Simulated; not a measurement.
# A hole started on a pair of Br atoms pulled together in CsBr (Pm-3m), part 2 of 3

Aim: find out whether an added hole stays on a pair of Br atoms pulled together in CsBr (Pm-3m) by distorting the lattice there, how its energy compares with the band edge, and how the answer depends on the level of theory. The model is a cell of 54 host atoms.

Plane-wave PAW DFT, PBE0 form with 0.336 exact exchange; relaxation of all atoms of a supercell at fixed charge in a uniform background; PAW set soft_1.

So far: Set-up; Relaxation with the hole, PBE0 (α = 0.336).

In doubt: the hybrid run may have settled on a false gap or state (step 2), so the values of those runs are not to be relied on; a hybrid run on one k-point (steps 2, 4), which bears on gaps, levels and energies.

## 2. Relaxation with the hole, PBE0 (α = 0.336) (continued)

The steps of the relaxation:

| step | energy less that of the first step (eV) | largest force component (eV/Å) |
| --- | --- | --- |
| 1 | 0.0000 | 0.5959 |
| 2 | -0.5139 | 0.1586 |
| 3 | -0.5690 | 0.0177 |
| 4 | -0.5690 | 0.0179 |

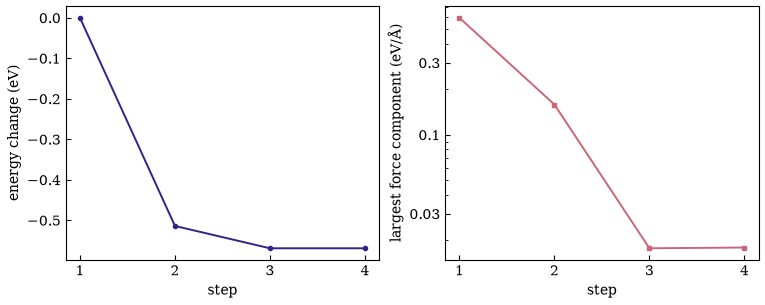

Energy and largest force along the relaxation.

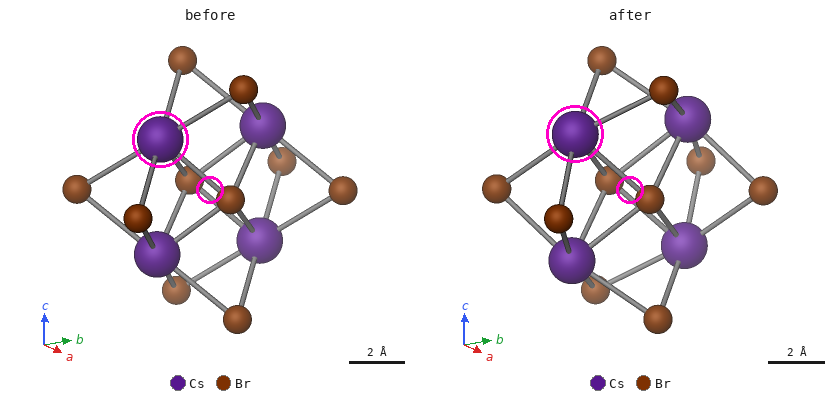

Before and after: the atoms that start within 5 Å of the centre. Cs29, which moves most, is ringed if it is among them. A ring with no atom in it marks the empty centre.

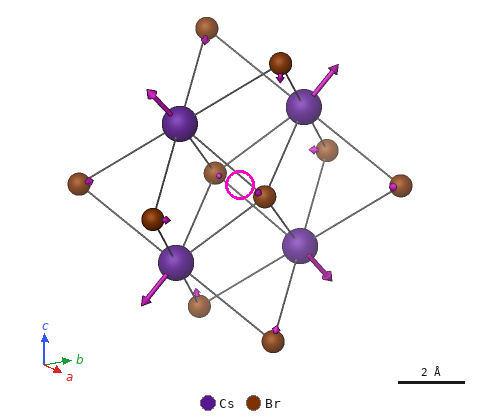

Displacements in the relaxation from the typed sites near the centre, exaggerated, the mean shift taken out; the longest in the cell stands for 0.27 Å. A ring marks the centre wherever it is empty.

The atoms that moved most (Å, from the sites as typed, ahead of the random displacement, the mean shift of all atoms taken out):

| atom | dx | dy | dz | length |
| --- | --- | --- | --- | --- |
| Cs29 | 0.000 | -0.190 | 0.195 | 0.273 |
| Cs33 | -0.004 | 0.185 | -0.197 | 0.271 |
| Cs27 | 0.000 | -0.188 | -0.191 | 0.268 |
| Cs35 | -0.007 | 0.190 | 0.187 | 0.267 |
| Cs9 | -0.042 | -0.083 | -0.077 | 0.121 |
| Cs47 | 0.047 | -0.075 | 0.081 | 0.120 |
| Cs51 | 0.046 | 0.075 | -0.080 | 0.119 |
| Cs11 | -0.042 | -0.082 | 0.074 | 0.118 |

The moves above count from the input, in which the atoms at the trial site were already displaced.

The atoms nearest to the centre after the run:

| atom | distance (Å) |
| --- | --- |
| Br28 | 1.417 |
| Br10 | 1.440 |
| Cs27 | 3.369 |
| Cs35 | 3.369 |
| Cs33 | 3.373 |
| Cs29 | 3.374 |
| Br30 | 4.850 |
| Br4 | 4.853 |
| Br12 | 4.857 |
| Br26 | 4.857 |
| Br16 | 4.858 |
| Br22 | 4.858 |
| Br34 | 4.863 |
| Br8 | 4.863 |

Largest moments: 0.40 μB on Br28, 0.40 μB on Br10 and 0.01 μB on Br46. The sizes of the moments in the atoms' spheres add to about 0.8 μB, shared by 2.1 atoms in effect, 98 % of it within 3.2 Å of the largest: the carrier is localised at or next to the trial site.

## 3. The states that it is compared with

Its energy has a meaning only beside the cell without the carrier and the carrier left in the undistorted cell, under the same functional.

Times on 4 threads of Arm Neoverse V1, shared host:

| charge | start | kind | largest moment on one atom (μB) | time |
| --- | --- | --- | --- | --- |
| 0 | ideal sites | relaxation | - | 4.2 min |
| +1 | ideal sites | single point, state in doubt | 0.04 | 16 min |

Distances from Br28, which holds the largest moment, without and with the hole:

| atom | without (Å) | with (Å) | change (Å) |
| --- | --- | --- | --- |
| Br10 | 4.39 | 2.86 | -1.53 |
| Cs35 | 3.80 | 3.66 | -0.14 |
| Cs29 | 3.80 | 3.66 | -0.14 |
| Cs27 | 3.80 | 3.66 | -0.14 |
| Cs33 | 3.80 | 3.66 | -0.14 |

The hole binds Br28 and Br10 into a pair, 4.39 Å apart without it and 2.86 Å with it.

## 4. States in the gap, PBE0 (α = 0.336)

A single point on the relaxed atoms asks for the levels and how far each is spread.

Input file qp1_M1_trap.hyb/input.yaml:

```yaml
crystal:
  checkpoint: "../qp1_M1_trap.hrelax.run"
  host: checkpoint
total_charge: 1
basis:
  ecutwfc: 420
  xc_grid: 2
hamiltonian:
  xc: { preset: pbe0, exx: 0.336 }
  pseudopotentials: { kind: paw, paw: { folder: soft_1 } }
kpoints:
  mp_grid: { grid: [1, 1, 1] }
magnetization:
  spin_polarized: true
  initial_magnetization: 1
  spin_locking: { lock_magnetization: hard }
scf:
  occupations: { method: fixed }
  max_iter: 100
output:
  forces: true
  charged_corrections:
    epsilon: 2.98
    static_epsilon: 12.13
    defect_position: [0.333333, 0.5, 0.5]
  eigenvalues: true
  eigenstates: { localisation: true }
  populations: true
  efg: {}
  write_density: true
  write_potential: true
  volumetric_format: npy
checkpoint:
  read: "../qp1_M1_trap.hrelax.run"
  write: "../qp1_M1_trap.hyb.run"
  compress: false
  write_wavefunctions: true
  write_every: 100000
```

On the command line:

```
$ dft run input.yaml --threads 4 --pin off --max-ram 17899MiB --backend cpu --events-out ev --progress --plain --runs-dir out
```

Numbers of over 12 decimals in the logs are rounded to 6 here.

The log of the run:

```text
[...]
crystal.checkpoint: the structure is that of <dir>, a `relax` run, at its step 4: its result, under {"exchange":"pbe","correlation":"pbe","exx":{"coeff":0.336,"omega":null}} at a charge of 1 e; 54 atoms read, 2 with a starting moment; [...]
Cs: output.efg is read without spin–orbit coupling, which moves field gradients at and beside such atoms by some per cent and up to a factor of two; PAW files take it under magnetization.noncollinear and magnetization.spin_orbit
[...]
Crystal: 54 atoms, lattice volume = 2278.572 Å³
Basis set: ecut = 420 eV, 44395 PW (Γ), exchange–correlation on 180×180×180 points (8 copies of the dense FFT grid, shifted against one another)
Bands: 270, of which v1, the nominal top of the filled ones, is band 216 counted from 1 (215 counted from 0)
Symmetry: 1 space group operations
[...]
k-points: 1
[...]
Stability of the state it starts from, as read at its close in the collinear treatment: not read, because the functional holds exact exchange (a hybrid, or Hartree-Fock), whose exchange loop this test does not read (fock_operator); its run was given moments
[...]
Frozen-core exchange: fock
[...]
SCF iter   2: F=-228572.301950 eV  HF=-228572.301950 eV  |F-HF|=5.82e-10  |Δ(HF+E_count)|=  4.66e-10  Δρ=2.05e-7 (↑2.05e-7 ↓1.99e-7)  dr2=1.10e-9  dr2_m=1.60e-10  M=1.000 μB ∫|m|=1.127 μB  ethr=1.74e-12 (applied; sched 1.00e-12)  ⟨swp⟩=13.5  Hψ=1291  notcnv=0
SCF 1 converged in 2 iterations: F = -228572.301950 eV  dr2 = 1.10e-9
[...]
hybrid outer 1: dexx = +1.378e-10 eV, tail = 2.97e-9 eV
[...]
atom  27  Cs V_zz =    -1.328777   η = 0.2872   by run symmetry: allowed
[...]
atom  28  Br V_zz =   +52.219297   η = 0.0003   by run symmetry: allowed
[...]
atom  29  Cs V_zz =    -1.260191   η = 0.3244   by run symmetry: allowed
[...]
atom  30  Br V_zz =    +0.903655   η = 0.9807   by run symmetry: allowed
[...]
atom  33  Cs V_zz =    -1.367637   η = 0.3260   by run symmetry: allowed
[...]
atom  35  Cs V_zz =    -1.258055   η = 0.3181   by run symmetry: allowed
[...]
--- Charged-cell corrections in eV (Makov–Payne, q = +1.000 e, ε = 2.980 of the electrons, 12.130 with the ions) ---
[...]
E_corr1          = +0.520942  (monopole, q²α_M/2εL)
  F Makov-Payne    = n/a  (the rows are of the electrons' constant alone; dft place-levels tells what screens the charge)
[...]
--- Band table (eV) ---
[...]
--- Löwdin populations: 54 sites ---
  site symbol       q [e]    m [muB]
     0     Cs      8.2311    -0.0000
     1     Br      7.7029    -0.0000
  [... 1 atom left out ...]
     3     Br      7.7039     0.0004
  [... 5 atoms left out ...]
     9     Br      7.3218     0.4934
  [... 1 atom left out ...]
    11     Br      7.7039     0.0003
  [... 13 atoms left out ...]
    25     Br      7.7039     0.0003
    26     Cs      8.2351    -0.0013
    27     Br      7.3217     0.4938
    28     Cs      8.2352    -0.0013
    29     Br      7.7039     0.0004
  [... 2 atoms left out ...]
    32     Cs      8.2349    -0.0013
  [... 1 atom left out ...]
    34     Cs      8.2352    -0.0013
  [... 19 atoms left out ...]
  spilling = 0.003740 (of n_electrons = 431.000000)
[key lines of the parts left out:]
Magnetization: 1.0000 μB (216.0000 up, 215.0000 down)
Free energy (F): -228572.301950 eV
Fermi energy:    0.977747 (↑ 0.977624, ↓ 0.977747) eV
```

Wall time 7.9 min (4 threads of Arm Neoverse V1, shared host); peak memory 5.8 GiB; 30 min of CPU time.

States next to the filling edge at the first k-point, on the run's own zero (eigenstates.tsv). The participation number counts the atoms that a state is spread over, of 54; bands count from 0.

| spin | band | energy (eV) | occupation | participation | largest share on | share |
| --- | --- | --- | --- | --- | --- | --- |
| down | 209 | 0.909 | 1.00 | 14.8 | Br38 | 0.11 |
| down | 210 | 0.917 | 1.00 | 8.1 | Br44 | 0.15 |
| down | 211 | 0.918 | 1.00 | 8.1 | Br40 | 0.15 |
| down | 212 | 0.950 | 1.00 | 20.2 | Br40 | 0.09 |
| down | 213 | 0.950 | 1.00 | 20.0 | Br44 | 0.09 |
| down | 214 | 0.978 | 1.00 | 19.1 | Br40 | 0.07 |
| down | 215 | 3.977 | 0.00 | 2.2 | Br10 | 0.47 |
| down | 216 | 7.707 | 0.00 | 50.4 | Br46 | 0.03 |
| down | 217 | 8.466 | 0.00 | 47.8 | Cs33 | 0.03 |
| down | 218 | 8.476 | 0.00 | 46.0 | Cs15 | 0.03 |
| down | 219 | 8.912 | 0.00 | 27.5 | Br46 | 0.10 |
| up | 210 | 0.909 | 1.00 | 14.8 | Br38 | 0.11 |
| up | 211 | 0.916 | 1.00 | 8.1 | Br44 | 0.15 |
| up | 212 | 0.917 | 1.00 | 8.1 | Br40 | 0.15 |
| up | 213 | 0.949 | 1.00 | 20.2 | Br40 | 0.09 |
| up | 214 | 0.950 | 1.00 | 20.0 | Br44 | 0.09 |
| up | 215 | 0.978 | 1.00 | 19.1 | Br40 | 0.07 |
| up | 216 | 7.696 | 0.00 | 49.7 | Br46 | 0.03 |
| up | 217 | 8.467 | 0.00 | 47.8 | Cs31 | 0.03 |
| up | 218 | 8.471 | 0.00 | 45.9 | Cs15 | 0.03 |
| up | 219 | 8.868 | 0.00 | 27.3 | Br46 | 0.10 |
| up | 220 | 8.956 | 0.00 | 31.8 | Cs15 | 0.06 |

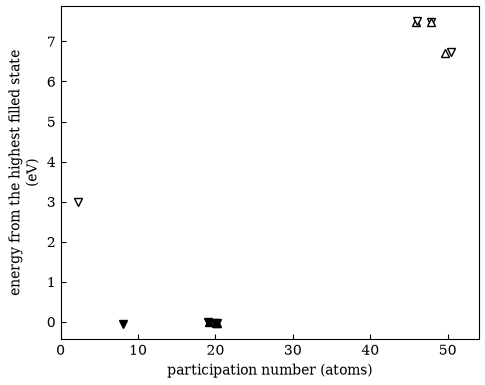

States next to the filling edge at the first k-point: energy against spread. Filled marks are occupied, open marks empty; triangles up and down are the spins.

Under PBE0 form with 0.336 exact exchange at the zone centre alone, the highest filled state is spin down, spread over 19 of 54 atoms, and the lowest empty one, 3.00 eV above it, is spin down, spread over 2 of 54 atoms.

Valence electrons by atom (Löwdin), nearest atoms first, with the excess over far atoms of the same element, which can also hold differences between inequivalent host sites (the log counts sites from 0):

| atom | distance from the centre (Å) | electrons | excess |
| --- | --- | --- | --- |
| Br28 | 1.42 | 7.322 | -0.381 |
| Br10 | 1.44 | 7.322 | -0.381 |
| Cs27 | 3.37 | 8.235 | 0.006 |
| Cs35 | 3.37 | 8.235 | 0.006 |
| Cs33 | 3.37 | 8.235 | 0.006 |
| Cs29 | 3.37 | 8.235 | 0.006 |
| Br30 | 4.85 | 7.704 | 0.001 |
| Br4 | 4.85 | 7.704 | 0.001 |

The largest moments in the atoms' spheres: Br28 0.40, Br10 0.40, Br46 0.01, Cs27 0.00, Cs35 0.00, Cs29 0.00 μB.

Isotropic hyperfine couplings from the contact spin densities (Fermi contact term with core polarisation, no dipolar part), the largest:

| atom | isotope | distance from the centre (Å) | contact spin density (e/Å³) | A (MHz) |
| --- | --- | --- | --- | --- |
| Br10 | 79Br | 1.44 | 1.64 | 273.7 |
| Br28 | 79Br | 1.42 | 1.64 | 272.5 |
| Cs35 | 133Cs | 3.37 | -0.0595 | -5.2 |
| Cs27 | 133Cs | 3.37 | -0.0595 | -5.2 |
| Cs29 | 133Cs | 3.37 | -0.0592 | -5.2 |
| Cs33 | 133Cs | 3.37 | -0.0587 | -5.1 |
| Br46 | 79Br | 6.57 | 0.0136 | 2.3 |
| Cs9 | 133Cs | 5.47 | 0.00613 | 0.5 |
| Cs11 | 133Cs | 5.47 | 0.00599 | 0.5 |
| Cs17 | 133Cs | 5.47 | 0.00593 | 0.5 |

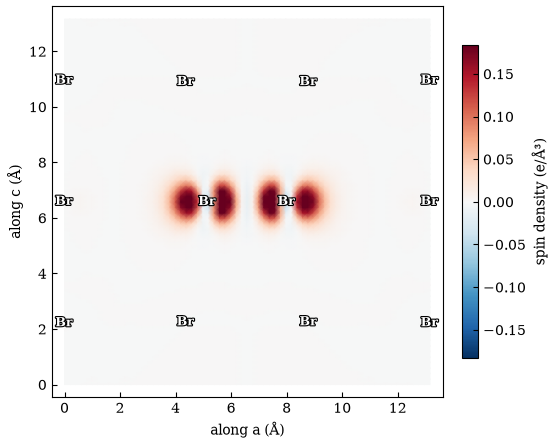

Spin density in the ac plane at fractional y = 0.500, through the centre, with atoms of Br within 0.45 Å of it.

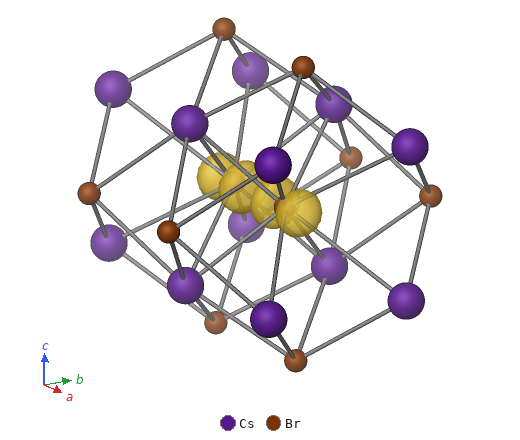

Surface of spin density = 0.07 e/Å³, which holds about 50 % of the integral of its size. Atoms within 5.5 Å of the centre are drawn.

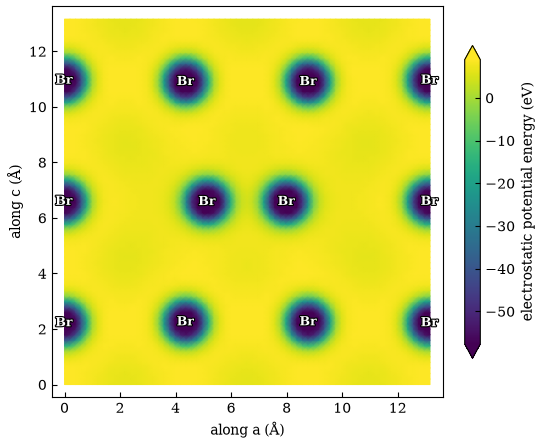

Electrostatic potential energy in the ac plane at fractional y = 0.500, through the centre, with atoms of Br within 0.45 Å of it. With pseudopotentials it is smooth inside the atoms' cores, unlike the true potential.

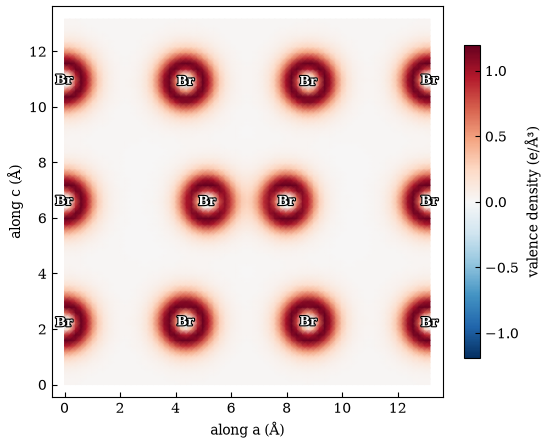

Valence density in the ac plane at fractional y = 0.500, through the centre, with atoms of Br within 0.45 Å of it. It is the smooth field of the valence electrons, not physical close to the nuclei.

Uncorrected and at zero smearing, the relaxed cell lies 0.97 eV below the carrier in the undistorted cell.

This is not yet the binding energy: the image correction is missing, and with exact exchange at one k-point the spread carrier of the reference is itself shifted by a finite-cell term.

## 5. Placing the level against the band edges

A charged cell interacts with its images and has another zero of potential than the host, so place-levels corrects and aligns it with a run of the defect-free crystal.

Input file levels.hyb.yaml:

```yaml
host:
  run: host.hyb.run
states: [qp1_M1_trap.hyb.run, q0_ideal.hyb.run, q0_M2_trap.hyb.run]
geometry_from:
  qp1_M1_trap.hyb.run: qp1_M1_trap.hrelax.run
  q0_ideal.hyb.run: q0_ideal.hrelax.run
  q0_M2_trap.hyb.run: q0_M2_trap.hrelax.run
chemical_potentials: {}
```

On the command line:

```
$ dft place-levels levels.hyb.yaml -- --threads 4 --pin off --max-ram 17899MiB
```

The log of the run:

```text
[...]
(+1/0) 0.954 eV above the valence edge, 5.831 eV under the conduction edge
formation energy of charge +1: -0.954 eV with the Fermi level at the valence edge
formation energy of charge 0: -0.000 eV with the Fermi level at the valence edge
  edges by {"exchange":"pbe","correlation":"pbe","exx":{"coeff":0.336,"omega":null}}, gap 6.785 eV; the host is sampled to repeats of 13.16 Å
  the defect's cells are sampled to repeats of 13.16 Å, like sampling
  charge +1: -228572.1585 eV with its correction of +0.143 eV, at epsilon 12.13, aligned at sites: +0.0155 eV, mean over 32 atomic sites at or beyond 6.58 Å from the defect at [0.3333, 0.5000, 0.5000], with +0.000000 for the charge's moments and without [...]
  charge +1: by its spins about the atoms it stands at 0.333 0.500 0.500, with an rms radius of about 2.0 Å (1.7 0.7 0.7 Å across the planes of the cell's vectors)
  charge 0: +0.000 eV for its dipole among its images, +0.000 omitted
  charge 0: states[2] (q0_M2_trap.hyb.run) stands 5.189 eV higher, with a moment of 2.00 μB against 0.00
  of the host: (host) hybrid's levels can ripple along a path where its exchange mesh is coarse, and an extremum then takes the crest, of which none of its warnings tells: converge the edges in the exchange mesh (kpoints.mp_grid)
  of states[0] (qp1_M1_trap.hyb.run): its energy less the host's errs by more the larger the cell: their exchange is not summed between the same points (point_sum); [...]
  of states[1] (q0_ideal.hyb.run): its only k-point is the zone centre, where a defect's energies can be off by tenths of an eV or more: see "From the zone centre to a mesh" in the quickstart; [...]
  of states[2] (q0_M2_trap.hyb.run): its energy less the host's errs by more the larger the cell: their exchange is not summed between the same points (point_sum); [...]
```

It took 0.21 s on 4 threads.

Counted from the neutral cell, this state lies 0.95 eV below a free hole at the valence top.

[end of part 2 of 3]

[Logs are printed without paths, hosts, clocks, repeated set-up lines and the standing remarks that a program may print on its own settings, such as how far it seeks lower states.]

[Hosts, paths, dates, database ids (printed as entryN), source tags and the programs' standing remarks are cut or masked in the printed files.]

[For some hosts the program warned that the k-mesh of the response run may be too coarse for force constants and the static dielectric constant; such warnings are not shown here.]
